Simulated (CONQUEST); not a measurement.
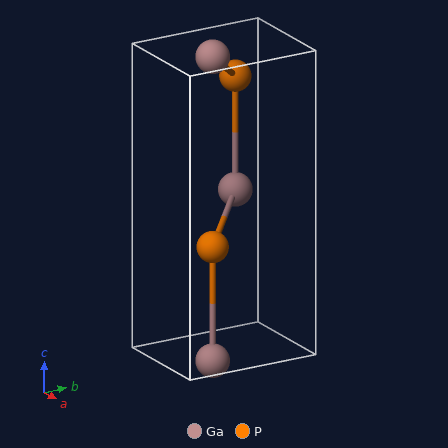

System: GaP, space group P6_3mc (No. 186). The picture shows the conventional cell.

Starting cell:
```yaml
crystal:
  lattice:
    - [3.84172, 0.00000, 0.00000]
    - [0.00000, 6.33293, 0.00000]
    - [0.00000, 0.00000, 6.65405]
  atoms:
    - { symbol: Ga, position: [0.00000, 0.00005, 0.66667] }
    - { symbol: Ga, position: [0.50000, 0.00005, 0.16667] }
    - { symbol: Ga, position: [0.00000, 0.50005, 0.33333] }
    - { symbol: Ga, position: [0.50000, 0.50005, 0.83333] }
    - { symbol: P, position: [0.00000, 0.37395, 0.66667] }
    - { symbol: P, position: [0.50000, 0.37395, 0.16667] }
    - { symbol: P, position: [0.00000, 0.87395, 0.33333] }
    - { symbol: P, position: [0.50000, 0.87395, 0.83333] }
```

Method: DFT in numerical atomic orbitals with pseudopotentials, no spin polarisation; energies at scaled volumes of the given cell, shape and fractions fixed, counted from the fit's minimum, third-order Birch-Murnaghan fit (CONQUEST 1.3). Level: PBE.

k mesh 7×4×4; occupations Fermi–Dirac; smearing width 0.05 eV; potentials PseudoDojo NC PBE; program settings basis DZ, grid points 36,60,64.

Describe the result: the energy against volume. The volume takes the values 19.02, 19.43, 19.83, 20.24, 20.64, 21.05, 21.45 Å³/atom.

A third-order Birch–Murnaghan fit gives V0 = 21.43 Å³/atom, B0 = 78 GPa and B′ = 3.7. The energy falls from 79.30 meV/atom at volume 19.02 Å³/atom to −0.06 meV/atom at 21.45 Å³/atom.

```
volume (Å³/atom)  energy (meV/atom)
           19.02              79.30
           19.43              53.20
           19.83              32.75
           20.24              17.58
           20.64               7.44
           21.05               1.86
           21.45              -0.06
```

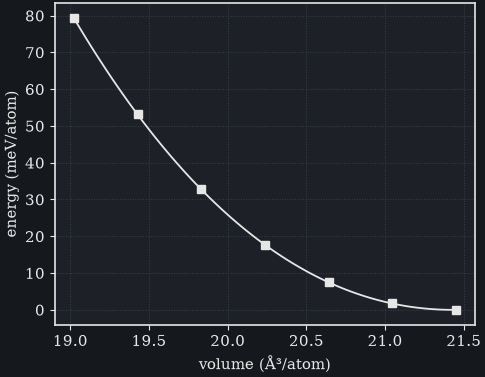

Keep in mind: the fit and the printed pressures don't fully agree, or the minimum lies near the end of the range; small atomic basis; shape and atomic fractions are frozen while scaling, which makes layered, chain and framework solids too stiff.

The PBE equation of state behind this took 7.2 min of wall time on one thread of Intel Xeon Platinum 8375C (Ice Lake). The host was shared, so the time is rough.
